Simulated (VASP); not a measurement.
Run report: GdN, geometry relaxation (part 1 of 2)

- system: GdN (Fm-3m, 2 atoms in the cell)
- method: Kohn-Sham DFT of a periodic cell, PBE, DFT+U, VASP PAW PBE potentials, recommended, spin-polarised (VASP 6.6.1)

The structure derives from an entry of the Crystallography Open Database.

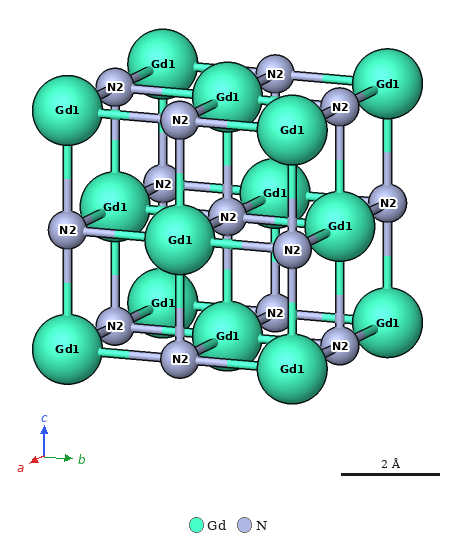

**Figure 1.** The input geometry (ball-and-stick view of the cell 4 times as large as that of the calculation, set on its symmetry axes, seen slightly off an axis; atoms are numbered from 1 in the order of the input).

### INCAR
```
SYSTEM = GdN
PREC = Accurate
ENCUT = 600
EDIFF = 1E-6
ISMEAR = 0
SIGMA = 0.03
LREAL = .False.
LASPH = .True.
NELM = 150
ALGO = Normal
ISIF = 3
LWAVE = .False.
LCHARG = .False.
ISPIN = 2
MAGMOM = 7 0
LORBIT = 11
LMAXMIX = 6
LDAU = .True.
LDAUTYPE = 2
LDAUL = 3 -1
LDAUU = 6 0
LDAUJ = 0 0
LDAUPRINT = 1
GGA = PE
IBRION = 2
NSW = 90
EDIFFG = -0.01
AMIX = 0.2
BMIX = 1E-4
AMIX_MAG = 0.8
BMIX_MAG = 1E-4
KPAR = 4
```

### KPOINTS
```
Automatic mesh
0
Gamma
  10 10 10
  0 0 0
```

### POSCAR
```
GdN
1.0
    0.0000000000      2.4995000000      2.4995000000
    2.4995000000      0.0000000000      2.4995000000
    2.4995000000      2.4995000000      0.0000000000
Gd N
1 1
Direct
    0.0000000000      0.0000000000      0.0000000000
    0.5000000000      0.5000000000      0.5000000000
```

Hardware: 4 threads of Intel Xeon (Granite Rapids), 192 GiB of memory available, shared host.

Run as:
```bash
cat potpaw_PBE.64/Gd/POTCAR potpaw_PBE.64/N/POTCAR > POTCAR
mpirun -np 4 vasp_std > vasp.out
```

### OSZICAR
```
N       E                     dE             d eps       ncg     rms          rms(c)
DAV:   1     0.149215809785E+03    0.14922E+03   -0.95924E+03  4560   0.720E+03
DAV:   2     0.550799907323E+01   -0.14371E+03   -0.12509E+03  4597   0.439E+02
DAV:   3    -0.175160653789E+02   -0.23024E+02   -0.22161E+02  5415   0.160E+02
DAV:   4    -0.198802166929E+02   -0.23642E+01   -0.23474E+01  6821   0.399E+01
DAV:   5    -0.199992475543E+02   -0.11903E+00   -0.11881E+00  6384   0.978E+00    0.413E+01
DAV:   6    -0.222184042262E+02   -0.22192E+01   -0.14048E+01  5638   0.119E+02    0.482E+01
DAV:   7    -0.227006732232E+02   -0.48227E+00   -0.29010E+00  6354   0.222E+01    0.458E+01
DAV:   8    -0.227616913625E+02   -0.61018E-01   -0.24993E-01  6476   0.584E+00    0.356E+01
DAV:   9    -0.228514862172E+02   -0.89795E-01   -0.84218E-02  4967   0.446E+00    0.203E+01
DAV:  10    -0.228140425419E+02    0.37444E-01   -0.12246E-01  6801   0.654E+00    0.694E+00
DAV:  11    -0.228171546294E+02   -0.31121E-02   -0.42405E-02  6610   0.166E+00    0.274E+00
DAV:  12    -0.228171604022E+02   -0.57728E-05   -0.33501E-03  6202   0.387E-01    0.199E+00
DAV:  13    -0.228166895473E+02    0.47085E-03   -0.78313E-04  5981   0.450E-01    0.116E+00
DAV:  14    -0.228167444616E+02   -0.54914E-04   -0.17106E-04  6205   0.160E-01    0.552E-01
DAV:  15    -0.228167497731E+02   -0.53116E-05   -0.25702E-05  6208   0.449E-02    0.400E-01
DAV:  16    -0.228167526420E+02   -0.28689E-05   -0.40424E-06  4324   0.698E-02    0.232E-01
DAV:  17    -0.228167463089E+02    0.63331E-05   -0.35469E-06  4066   0.256E-02    0.152E-01
DAV:  18    -0.228167414255E+02    0.48834E-05   -0.20883E-05  5775   0.416E-02    0.736E-02
DAV:  19    -0.228167415120E+02   -0.86553E-07   -0.11459E-06  3388   0.158E-02
   1 F= -.22816742E+02 E0= -.22816691E+02  d E =-.228167E+02  mag=     7.0000
       N       E                     dE             d eps       ncg     rms          rms(c)
DAV:   1    -0.228318912371E+02   -0.15150E-01   -0.17562E-01  4979   0.896E+00    0.864E+00
DAV:   2    -0.228226445649E+02    0.92467E-02   -0.22660E-02  5529   0.386E+00    0.324E+00
DAV:   3    -0.228178935509E+02    0.47510E-02   -0.75114E-03  5087   0.264E+00    0.182E+00
DAV:   4    -0.228170489405E+02    0.84461E-03   -0.35617E-03  6668   0.120E+00    0.164E+00
DAV:   5    -0.228171337971E+02   -0.84857E-04   -0.31577E-04  6158   0.224E-01    0.876E-01
DAV:   6    -0.228166436865E+02    0.49011E-03   -0.18900E-03  5966   0.102E+00    0.100E+00
DAV:   7    -0.228166896764E+02   -0.45990E-04   -0.26511E-04  6133   0.211E-01    0.445E-01
DAV:   8    -0.228167099624E+02   -0.20286E-04   -0.82375E-05  5857   0.901E-02    0.135E-01
DAV:   9    -0.228167087179E+02    0.12445E-05   -0.51326E-06  5263   0.633E-02    0.468E-02
DAV:  10    -0.228167091875E+02   -0.46956E-06   -0.62479E-07  3416   0.243E-02
   2 F= -.22816709E+02 E0= -.22816658E+02  d E =0.323245E-04  mag=     7.0000
       N       E                     dE             d eps       ncg     rms          rms(c)
DAV:   1    -0.228208710658E+02   -0.41623E-02   -0.46153E-02  4992   0.453E+00    0.408E+00
DAV:   2    -0.228183915507E+02    0.24795E-02   -0.58738E-03  5548   0.208E+00    0.157E+00
DAV:   3    -0.228171729852E+02    0.12186E-02   -0.19838E-03  5048   0.139E+00    0.861E-01
DAV:   4    -0.228169767150E+02    0.19627E-03   -0.95192E-04  6719   0.632E-01    0.795E-01
DAV:   5    -0.228170038456E+02   -0.27131E-04   -0.88775E-05  6091   0.136E-01    0.401E-01
DAV:   6    -0.228168818398E+02    0.12201E-03   -0.42508E-04  6008   0.504E-01    0.540E-01
DAV:   7    -0.228168932357E+02   -0.11396E-04   -0.60822E-05  6003   0.115E-01    0.244E-01
DAV:   8    -0.228168993565E+02   -0.61208E-05   -0.31658E-05  5808   0.405E-02    0.583E-02
DAV:   9    -0.228168989680E+02    0.38855E-06   -0.18180E-06  4163   0.322E-02
   3 F= -.22816899E+02 E0= -.22816848E+02  d E =-.157456E-03  mag=     7.0000
```

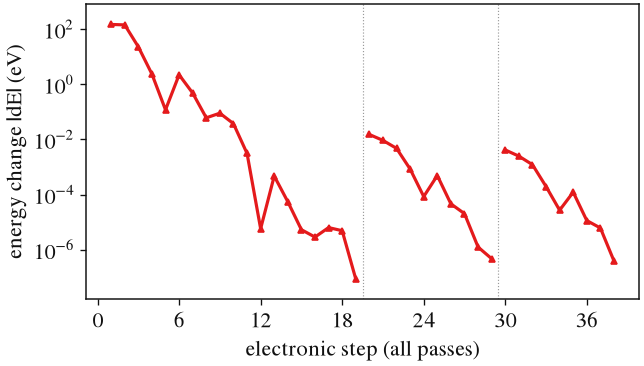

**Figure 2.** Convergence of the self-consistent field: energy change |dE| against the electronic step. Each stretch between dotted lines is the SCF of one geometry step of a relaxation. The 3 ionic steps take 9 to 19 electronic steps each. The density is held fixed in the first few steps, and dE rises again when its update begins.

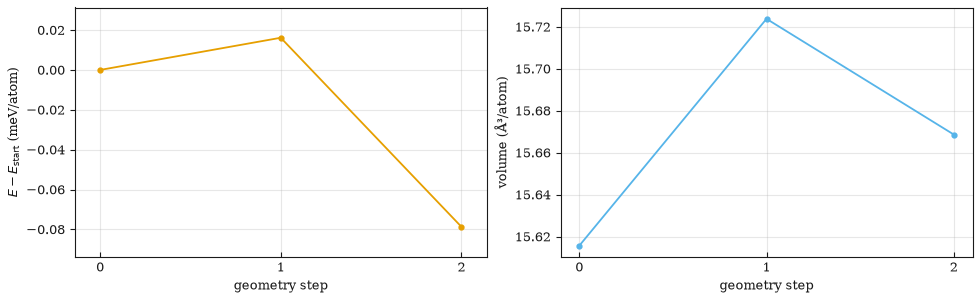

**Figure 3.** Progress of the relaxation, step by step (steps are counted from 0). No atom moves by more than 0.005 Å relative to the cell. The volume changes by +0.3 %, with a = b = c 4.999 → 5.005 Å (+0.1 %). The space group stays Fm-3m (No. 225). The energy falls by 0.1 meV per atom in 2 geometry steps. All forces vanish by symmetry, so only the cell relaxes.

### Parts of OUTCAR
```
SYSTEM = GdN
   PREC = Accurate
   ENCUT = 600
   EDIFF = 1E-6
   ISMEAR = 0
   LREAL = .False.
   LASPH = .True.
   NELM = 150
   ISIF = 3
   ISPIN = 2
   LORBIT = 11
   GGA = PE
   IBRION = 2
   NSW = 90
   EDIFFG = -0.01
   AMIX = 0.2
   AMIX_MAG = 0.8

 ion  position               nearest neighbor table
   1  0.000  0.000  0.000-   2 2.50   2 2.50   2 2.50   2 2.50   2 2.50   2 2.50
   2  0.500  0.500  0.500-   1 2.50   1 2.50   1 2.50   1 2.50   1 2.50   1 2.50

  LATTYP: Found a face centered cubic cell.
 ALAT       =     4.9990000000

  Lattice vectors:

 A1 = (   0.0000000000,   2.4995000000,   2.4995000000)
 A2 = (   2.4995000000,   0.0000000000,   2.4995000000)
 A3 = (   2.4995000000,   2.4995000000,   0.0000000000)

Analysis of symmetry for initial positions (statically):
=====================================================================
 Subroutine PRICEL returns:
 Original cell was already a primitive cell.

 Routine SETGRP: Setting up the symmetry group for a
 face centered cubic supercell.

 Subroutine GETGRP returns: Found 48 space group operations
 (whereof 48 operations were pure point group operations)
 out of a pool of 48 trial point group operations.

The static configuration has the point symmetry O_h .

Analysis of symmetry for dynamics (positions and initial velocities):
=====================================================================
 Subroutine PRICEL returns:
 Original cell was already a primitive cell.

 Routine SETGRP: Setting up the symmetry group for a
 face centered cubic supercell.

 Subroutine GETGRP returns: Found 48 space group operations
 (whereof 48 operations were pure point group operations)
 out of a pool of 48 trial point group operations.

The dynamic configuration has the point symmetry O_h .

Analysis of structural, dynamic, and magnetic symmetry:
=====================================================================
 Subroutine PRICEL returns:
 Original cell was already a primitive cell.

 Routine SETGRP: Setting up the symmetry group for a
 face centered cubic supercell.

 Subroutine GETGRP returns: Found 48 space group operations
 (whereof 48 operations were pure point group operations)
 out of a pool of 48 trial point group operations.

The overall configuration has the point symmetry O_h .

 Subroutine INISYM returns: Found 48 space group operations
 (whereof 48 operations are pure point group operations),
 and found     1 'primitive' translations

----------------------------------------------------------------------------------------

                                     Primitive cell

  volume of cell :      31.2313

  direct lattice vectors                    reciprocal lattice vectors
     0.000000000  2.499500000  2.499500000    -0.200040008  0.200040008  0.200040008
     2.499500000  0.000000000  2.499500000     0.200040008 -0.200040008  0.200040008
     2.499500000  2.499500000  0.000000000     0.200040008  0.200040008 -0.200040008

  length of vectors
     3.534826799  3.534826799  3.534826799     0.346479457  0.346479457  0.346479457

  position of ions in fractional coordinates (direct lattice)
     0.000000000  0.000000000  0.000000000
     0.500000000  0.500000000  0.500000000

  ion indices of the primitive-cell ions
   primitive index   ion index
                 1           1
                 2           2

----------------------------------------------------------------------------------------

 KPOINTS: Automatic mesh

Automatic generation of k-mesh.
 Grid dimensions read from file:
 generate k-points for:   10   10   10

 Generating k-lattice:

  Cartesian coordinates                     Fractional coordinates (reciprocal lattice)
    -0.020004001  0.020004001  0.020004001     0.100000000  0.000000000  0.000000000
     0.020004001 -0.020004001  0.020004001     0.000000000  0.100000000  0.000000000
     0.020004001  0.020004001 -0.020004001     0.000000000  0.000000000  0.100000000

  Length of vectors
     0.034647946  0.034647946  0.034647946

  Shift w.r.t. Gamma in fractional coordinates (k-lattice)
     0.000000000  0.000000000  0.000000000

 Subroutine IBZKPT returns following result:
 ===========================================

 Found     47 irreducible k-points:

 Following reciprocal coordinates:
            Coordinates               Weight
  0.000000  0.000000  0.000000      1.000000
  0.100000  0.000000  0.000000      8.000000
  0.200000  0.000000  0.000000      8.000000
  0.300000  0.000000  0.000000      8.000000
  0.400000  0.000000  0.000000      8.000000
  0.500000  0.000000  0.000000      4.000000
  0.100000  0.100000  0.000000      6.000000
  0.200000  0.100000  0.000000     24.000000
  0.300000  0.100000  0.000000     24.000000
  0.400000  0.100000  0.000000     24.000000
  0.500000  0.100000  0.000000     24.000000
 -0.400000  0.100000  0.000000     24.000000
 -0.300000  0.100000  0.000000     24.000000
 -0.200000  0.100000  0.000000     24.000000
 -0.100000  0.100000  0.000000     12.000000
  0.200000  0.200000  0.000000      6.000000
  0.300000  0.200000  0.000000     24.000000
  0.400000  0.200000  0.000000     24.000000
  0.500000  0.200000  0.000000     24.000000
 -0.400000  0.200000  0.000000     24.000000
 -0.300000  0.200000  0.000000     24.000000
 -0.200000  0.200000  0.000000     12.000000
  0.300000  0.300000  0.000000      6.000000
  0.400000  0.300000  0.000000     24.000000
 [... further k-points ...]
   k-points           NKPTS =     47   k-points in BZ     NKDIM =     47   number of bands    NBANDS=     19
   number of dos      NEDOS =    301   number of ions     NIONS =      2
   total plane-waves  NPLWV =  21952
   dimension x,y,z NGX =    28 NGY =   28 NGZ =   28
   dimension x,y,z NGXF=    56 NGYF=   56 NGZF=   56
   ions per type =               1   1
   NGX,Y,Z   is equivalent  to a cutoff of  13.17, 13.17, 13.17 a.u.
   NGXF,Y,Z  is equivalent  to a cutoff of  26.34, 26.34, 26.34 a.u.
 SYSTEM =  GdN
   PREC   = accura    normal or accurate (medium, high low for compatibility)
   ISTART =      0    job   : 0-new  1-cont  2-samecut
   ICHARG =      2    charge: 1-file 2-atom 10-const
   ISPIN  =      2    spin polarized calculation?
   LNONCOLLINEAR =      F non collinear calculations
   LSORBIT =      F    spin-orbit coupling
   LASPH  =      T    aspherical Exc in radial PAW
   ENCUT  =  600.0 eV  44.10 Ry    6.64 a.u.   7.06  7.06  7.06*2*pi/ulx,y,z
   NELM   =    150;   NELMIN=  2; NELMDL= -5     # of ELM steps
   EDIFF  = 0.1E-05   stopping-criterion for ELM
   LREAL  =      F    real-space projection
   EDIFFG = -.1E-01   stopping-criterion for IOM
   NSW    =     90    number of steps for IOM
   IBRION =      2    ionic relax: 0-MD 1-quasi-New 2-CG
   NFREE  =      1    steps in history (QN), initial steepest desc. (CG)
   ISIF   =      3    stress and relaxation
   ISYM   =      2    0-nonsym 1-usesym 2-fastsym
   POTIM  = 0.5000    time-step for ionic-motion
   TEBEG  =    0.0;   TEEND  =   0.0 temperature during run
   PSTRESS=    0.0 pullay stress
   NELECT =      23.0000    total number of electrons
   NUPDOWN=      -1.0000    fix difference up-down
   EMIN   =  10.00;   EMAX   =-10.00  energy-range for DOS
   EFERMI =   0.00;   METHOD = LEGACY
   ISMEAR =     0;   SIGMA  =   0.03  broadening in eV -4-tet -1-fermi 0-gaus
   EFERMI_NEDOS =   21; number of points for ismear=-14 and -15
   IALGO  =     38    algorithm
   IMIX   =      4    mixing-type and parameters
     AMIX     =   0.20;   BMIX     =  0.00
     AMIX_MAG =   0.80;   BMIX_MAG =  0.00
  volume/ion in A,a.u.               =      15.62       105.38
  Fermi-wavevector in a.u.,A,eV,Ry     =   1.478385  2.793743 29.737208  2.185623
  Thomas-Fermi vector in A             =   2.592673
   LORBIT       =     11    0 simple, 1 ext, 2 COOP (PROOUT), +10 PAW based schemes
 LDA+U is selected, type is set to LDAUTYPE =  2
   angular momentum for each species LDAUL =     3   -1
   U (eV)           for each species LDAUU =   6.0  0.0
   J (eV)           for each species LDAUJ =   0.0  0.0
   GGA     = PE    functional components
   LHFCALC =     F    Hartree Fock is set to
   AEXX    =    0.0000 exact exchange contribution
   IVDW    =     0    specifies the selected vdW correction
   LEPSILON=     F    determine dielectric tensor
   LRPA    =     F    only Hartree local field effects (RPA)
 conjugate gradient relaxation of ions
 spin polarized calculation
 Gauss-broadening in eV      SIGMA  =   0.03
  energy-cutoff  :      600.00
  volume of cell :       31.23
 maximum number of plane-waves:      1056
   NGX = 15   NGY = 15   NGZ = 15

--------------------------------------- Ionic step        1  -------------------------------------------

 number of electron      23.0000005 magnetization       7.0000010

 Free energy of the ion-electron system (eV)
  ---------------------------------------------------
  ext. energy  EPLUGINS =         0.00000000
  ---------------------------------------------------
  free energy    TOTEN  =       -22.81674151 eV

  energy without entropy =      -22.81663987  energy(sigma->0) =      -22.81669069

------------------------ aborting loop because EDIFF is reached ----------------------------------------

  FORCE on cell =-STRESS in cart. coord.  units (eV):
  Direction    XX          YY          ZZ          XY          YZ          ZX
  --------------------------------------------------------------------------------------
  -------------------------------------------------------------------------------------
  Total        0.0954899      0.0954899      0.0954899     -0.0000000      0.0000000      0.0000000
  in kB        4.8986769      4.8986769      4.8986769     -0.0000000      0.0000000      0.0000000
  external PRESSURE =       4.8986769 kB  Pullay stress =       0.0000000 kB

 VOLUME and BASIS-vectors are now :
 -----------------------------------------------------------------------------
  energy-cutoff  :      600.00
  volume of cell :       31.23
      direct lattice vectors                 reciprocal lattice vectors
     0.000000000  2.499500000  2.499500000    -0.200040008  0.200040008  0.200040008
     2.499500000  0.000000000  2.499500000     0.200040008 -0.200040008  0.200040008
     2.499500000  2.499500000  0.000000000     0.200040008  0.200040008 -0.200040008

 POSITION                                       TOTAL-FORCE (eV/Angst)
 -----------------------------------------------------------------------------------
      0.00000      0.00000      0.00000         0.000000      0.000000     -0.000000
      2.49950      2.49950      2.49950         0.000000      0.000000      0.000000
 -----------------------------------------------------------------------------------
    total drift:                                0.000000      0.000000      0.000000

  FREE ENERGIE OF THE ION-ELECTRON SYSTEM (eV)
  ---------------------------------------------------
  free  energy   TOTEN  =       -22.8167415120 eV

  energy  without entropy=      -22.8166398654  energy(sigma->0) =      -22.81669069

--------------------------------------- Ionic step        2  -------------------------------------------

 number of electron      23.0000004 magnetization       7.0000008

------------------------ aborting loop because EDIFF is reached ----------------------------------------
```

Timing: the PBE+U cell relaxation behind this (2 atoms in its input) took 37 s (wall time) on 4 MPI ranks of Intel Xeon 6975P-C (Granite Rapids). The machine was shared, so the time is rough.
